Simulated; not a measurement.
**Run report: LuGa5Co, single-point calculation**

The run: single-point calculation of LuGa5Co (7 atoms in the cell). Method and program: DFT PBE, scalar-relativistic, plane waves, PAW, no spin polarisation.

The structure derives from a Materials Project entry. Figures and captions count atoms from 1; the log counts them from 0 in places.

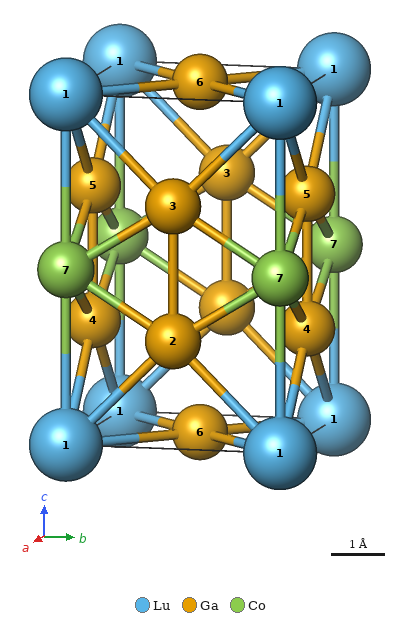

**Figure 1.** The input geometry (ball-and-stick view of the cell of the calculation, seen slightly off an axis; atoms are numbered from 1 in the order of the input).

**Results in brief**

- outcome: converged
- space group (tolerance 0.01 Å): P4/mmm (123)
- electrons treated: 107
- free energy: −38776.6823 eV
- Fermi energy: 12.999 eV
- gap on the k-point mesh: none (metallic)
- largest force (length of the vector): 0.039 eV/Å
- hardware: 2 threads of Arm Neoverse N1, 98 GiB of memory available, shared host
- wall time: 46 s (CPU time 90 s)
- peak memory: 0.67 GiB

**Remarks**

The run has no spin polarisation, so a magnetic state may lie lower.

**Input file**
```yaml
crystal:
  lattice:
    - [4.205297, 0.0, 0.0]
    - [0.0, 4.205297, 0.0]
    - [0.0, 0.0, 6.751003]
  atoms:
    - { symbol: Lu, position: [0.0, 0.0, 0.0] }
    - { symbol: Ga, position: [0.0, 0.5, 0.307732] }
    - { symbol: Ga, position: [0.0, 0.5, 0.692268] }
    - { symbol: Ga, position: [0.5, 0.0, 0.307732] }
    - { symbol: Ga, position: [0.5, 0.0, 0.692268] }
    - { symbol: Ga, position: [0.5, 0.5, 0.0] }
    - { symbol: Co, position: [0.0, 0.0, 0.5] }
basis:
  ecutwfc: 420
  fft_grid_basis: typed
kpoints:
  mp_grid: { grid: [8, 8, 6] }
hamiltonian:
  xc: pbe
  pseudopotentials: { kind: paw }
scf:
  occupations: { method: gaussian, width: 0.05 }
  n_extra_bands: 7
output:
  forces: true
  stress: false
  eigenvalues: true
  bader: false
  write_density: false
  volumetric_format: npy
  band_densities:
    - { e_range: [-0.25, 0.25] }
    - { e_range: [-1.2, 0.0] }
    - { e_range: [0.0, 1.2] }
    - { e_range: [-10.95, -7.29] }
    - { e_range: [-7.29, -3.64] }
    - { e_range: [-15.15, -14.56] }
    - { e_range: [-26.89, -26.78] }
  dos:
    e_range: [-30, 8]
    de: 0.02
    method: { smearing: { sigma: 0.03, scheme: gaussian } }
    projected: { site_lists: { Co: [Co], Ga: [Ga], Lu: [Lu] } }
checkpoint:
  read: start.run
  write: ck
  compress: false
  write_wavefunctions: false
  write_every: 100000
```

Launched with:
```bash
dft run input.yaml --threads 2 --pin off --max-ram 4096MiB --backend cpu --events-out ev --progress --plain --runs-dir out
```

**The program's output**
```
Lu: projections on atomic orbitals take those of the free atom [Kr 4d10] 4f14 5s2 5p6 5d1 6s2, of charge +0.00 (hamiltonian.pseudopotentials.projection_atoms); the dataset's partial waves leave at most 5.1e-5 of an orbital's norm unspanned inside its sphere
scf.n_extra_bands = 7 over 54 filled bands (N_el = 107.0): the run solves 61 bands
Engine: dft, aarch64-unknown-linux-gnu
Pseudopotentials: kind: paw
Pseudopotential: Lu, paw, valence charge 25, recommended cutoff 420 eV (normal), Lu.paw
Pseudopotential: Ga, paw, valence charge 13, recommended cutoff 420 eV (normal), Ga.paw
Pseudopotential: Co, paw, valence charge 17, recommended cutoff 420 eV (normal), Co.paw
Functional definition: PBE
  parameter kappa = 0.804
  parameter beta = 0.06672455060314922
  exchange = pbe_x(kappa = kappa, mu = beta*pi^2/3)
  correlation = pbe_c(beta = beta)
Crystal: 7 atoms, lattice volume = 119.388 Å³
Basis set: ecut = 420 eV, 2291 PW (Γ), exchange–correlation on 60×60×96 points (8 copies of the dense FFT grid, shifted against one another)
Bands: 61, of which v1, the nominal top of the filled ones, is band 54 counted from 1 (53 counted from 0)
Symmetry: 16 space group operations
Space group: P4/mmm (ITA 123), of the structure as read, at distance tolerance 4.9e-5 Å
k-points: 60 of 384
Non-local potential: Lu, projectors of the file, l = 0: 3, l = 1: 2, l = 2: 2, l = 3: 3
Non-local potential: Ga, projectors of the file, l = 0: 2, l = 1: 2, l = 2: 3, l = 3: 1
Non-local potential: Co, projectors of the file, l = 0: 3, l = 1: 2, l = 2: 3, l = 3: 1
PAW form: soft (Blöchl's): semilocal exchange-correlation on the pseudo side does not see the compensation charge
PAW one-centre angular grid: Lu, 590 points (default); XC on 64 Gauss nodes
PAW one-centre angular grid: Ga, 590 points (default); XC on 64 Gauss nodes
PAW one-centre angular grid: Co, 590 points (default); XC on 64 Gauss nodes
Initial density: read from a saved state, or passed on in memory by an earlier SCF of this step, an earlier step, the calling program or the single point that the run made first
Stability of the state it starts from, as read at its close in the unpolarized treatment: not read negative (Ritz values of 1 − χ₀K, real part plus size of imaginary part, from 1.1 to 1.4, by its mixing steps under the symmetry group of the SCF that read it)
Initial wavefunctions: pseudopotential atomic-orbital guess
Functional: x = pbe(κ = 0.804, μ = 0.2195149727645171), c = pbe(β = 0.06672455060314922)
iter 1 solved again at ethr=1.36e-8 eV; its pass at ethr=3.10e-3 eV (dr2=1.46e-5 eV) is discarded
SCF iter   1: F=—  HF=-38776.682302 eV  |F-HF|=—  |Δ(HF+E_count)|=         —  Δρ=4.96e-6  dr2=1.71e-8  ethr=1.36e-8  ⟨swp⟩=5.3  Hψ=33488  notcnv=0
preconditioner: auto → LDOS  [metal: Δε(μ)=0.024 eV  Ē_g=13.428 eV  σ=0.050 eV  W_gap=0.26  n_scr=36 (ndim 8)  ℏωp=33.5 eV  f_vac=0.012  D(μ)=2.20/eV (n_scr^D=14)  β→1.0]
SCF iter   2: F=-38776.682303 eV  HF=-38776.682303 eV  |F-HF|=1.05e-7  |Δ(HF+E_count)|=   1.18e-6  Δρ=1.02e-5  dr2=8.01e-8  ethr=1.60e-11  ⟨swp⟩=10.1  Hψ=23299  notcnv=0
SCF 1 converged in 2 iterations: F = -38776.682303 eV  dr2 = 8.01e-8
  greatest PAW one-centre occupation: 1.000 electrons in one spin orbital (limit 2), on the Co atom at site 6 (counted from 0), in its partial waves of l = 1
NSCF: frozen V_eff on 52 k-points
SCF converged after 2 iterations
Free energy (F): -38776.682303 eV
Harris-Foulkes:  -38776.682303 eV  (|F-HF|=1.05e-7)
Internal energy: -38776.679553 eV  (E = F + TS)
E sigma→0 (E₀):  -38776.680928 eV
Entropy (-TS):   -0.002749 eV (-0.393 meV/atom)
Fermi energy:    12.999243 eV
--- Per-component energies (eV) ---
  E_band       = -330.477957
  E_kinetic    = 1457.662795
  E_local      = -18854.591060  (includes V_loc(G=0)·N_el)
  E_nonlocal   = 3146.694074
  E_hartree    = 8430.277680
  E_xc         = -727.343853
  E_vxc        = -759.515306  (∫ρ·V_xc dr)
  E_paw        = -18826.607861  (= ΣΔE_a)
  E_vpaw       = -2181.264364  (= ΣTr[D̂ρ^β])
  E_aug_tail   = -0.000425  (compensation charges beyond the density's cutoff)
  E_ewald      = -13402.770903
  E_smearing   = -0.002749  (= −TS)
  E_closure    = -0.000000  (closes the sum)
  Σ components = -38776.682303   (vs F -38776.682303, Δ=0.00e0)
--- Forces (eV/Å), atoms counted from 1 ---
  atom   1  Lu    -0.00000000    -0.00000000     0.00000000
  atom   2  Ga    -0.00000000     0.00000000     0.03925472
  atom   3  Ga     0.00000000     0.00000000    -0.03925472
  atom   4  Ga     0.00000000     0.00000000     0.03925472
  atom   5  Ga    -0.00000000     0.00000000    -0.03925472
  atom   6  Ga    -0.00000000    -0.00000000    -0.00000000
  atom   7  Co     0.00000000     0.00000000     0.00000000
  max |Σ_I F_I| component: 2.08e-17 eV/Å
--- Band table (eV; the first three rows and the last of 60) ---
  k-point 0: bands = ["-81.6077", "-44.9506", "-44.9506", "-44.8600", "-43.0771", "-13.8241", "-13.8143", "-13.8143", "-2.1166", "-2.0486", "-2.0243", "-1.9935", "-1.9920", "-1.9917", "-1.9917", "-1.9702", "-1.9702", "-1.9493", "-1.8794", "-1.8560", "-1.8538", "-1.8538", "-1.8537", "-1.7933", "-1.7661", "-1.7542", "-1.7542", "-1.7347", "-1.6986", "-1.6986", "-1.6585", "-1.6486", "-1.6115", "2.0656", "5.3189", "5.7672", "8.0374", "8.0590", "8.0590", "8.0791", "8.0791", "8.0860", "8.0864", "8.1248", "10.4292", "10.4292", "10.8578", "10.8889", "10.8889", "11.0906", "11.6997", "12.3767", "13.6835", "13.6835", "14.1670", "14.5606", "14.6304", "15.1364", "15.1364", "15.6766", "16.3676"]
  k-point 1: bands = ["-81.6077", "-44.9506", "-44.9506", "-44.8600", "-43.0771", "-13.8243", "-13.8143", "-13.8143", "-2.1089", "-2.0457", "-2.0251", "-2.0251", "-2.0144", "-1.9977", "-1.9926", "-1.9578", "-1.9280", "-1.9280", "-1.8782", "-1.8649", "-1.8586", "-1.8548", "-1.8548", "-1.7862", "-1.7666", "-1.7528", "-1.7528", "-1.7403", "-1.7078", "-1.7078", "-1.6585", "-1.6487", "-1.6065", "2.1645", "4.5053", "6.7122", "8.0037", "8.0591", "8.0591", "8.0792", "8.0792", "8.0864", "8.0880", "8.1970", "10.4512", "10.4512", "10.7720", "10.7888", "10.8810", "10.8810", "11.7000", "12.7121", "13.2606", "13.4955", "13.4955", "14.7525", "14.9423", "15.4641", "15.4641", "15.6752", "16.9340"]
  k-point 2: bands = ["-81.6077", "-44.9506", "-44.9506", "-44.8600", "-43.0771", "-13.8245", "-13.8143", "-13.8143", "-2.0887", "-2.0526", "-2.0526", "-2.0378", "-2.0079", "-2.0047", "-1.9886", "-1.9671", "-1.8900", "-1.8849", "-1.8849", "-1.8758", "-1.8671", "-1.8472", "-1.8472", "-1.7746", "-1.7674", "-1.7564", "-1.7564", "-1.7491", "-1.7274", "-1.7274", "-1.6585", "-1.6487", "-1.5979", "2.4568", "3.6650", "7.8817", "7.9743", "8.0593", "8.0593", "8.0794", "8.0794", "8.0863", "8.1371", "8.3149", "10.3317", "10.3735", "10.5023", "10.5023", "10.8575", "10.8575", "11.7006", "12.3542", "13.1132", "13.2323", "13.2323", "15.1374", "15.4315", "15.6724", "16.0406", "16.0406", "16.6439"]
  k-point 59: bands = ["-81.6078", "-44.9509", "-44.9509", "-44.8599", "-43.0759", "-13.8546", "-13.8546", "-13.8142", "-2.0350", "-2.0350", "-2.0112", "-1.9792", "-1.9538", "-1.9538", "-1.9381", "-1.9252", "-1.9049", "-1.9049", "-1.8992", "-1.8671", "-1.8671", "-1.8645", "-1.8482", "-1.8406", "-1.8406", "-1.8359", "-1.7736", "-1.7509", "-1.7509", "-1.7094", "-1.7021", "-1.6410", "-1.6410", "6.0421", "6.0421", "6.2098", "7.3319", "7.3319", "7.9661", "8.0115", "8.0745", "8.0745", "8.0833", "8.1064", "8.1064", "8.2250", "8.5336", "9.2390", "11.4150", "11.4882", "11.4882", "11.7827", "11.9273", "11.9273", "12.1180", "13.9190", "15.4359", "15.4359", "15.8388", "16.2544", "16.7602"]
--- Band densities, each state counted as filled ---
  window                                       electrons  max residual (eV)  cut levels
  e_range: [-0.25, 0.25]                        1.197917             4.4e-4           0
  e_range: [-1.2, 0]                            4.651042             5.4e-6           0
  e_range: [0, 1.2]                             3.562500             4.4e-4           0
  e_range: [-10.95, -7.29]                      3.802083             2.0e-6           0
  e_range: [-7.29, -3.64]                      20.625000             2.2e-6           0
  e_range: [-15.15, -14.56]                    50.000000             2.0e-6           0
  e_range: [-26.89, -26.78]                     6.000000             2.1e-6           0
```

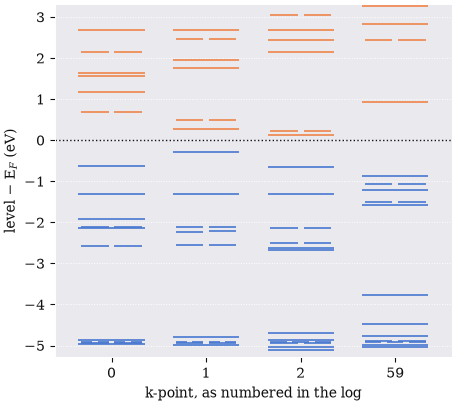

**Figure 2.** Kohn–Sham levels near the Fermi level (dotted) at the few k-points that the log prints; levels within 0.02 eV of each other stand side by side. The system is metallic on the full mesh.
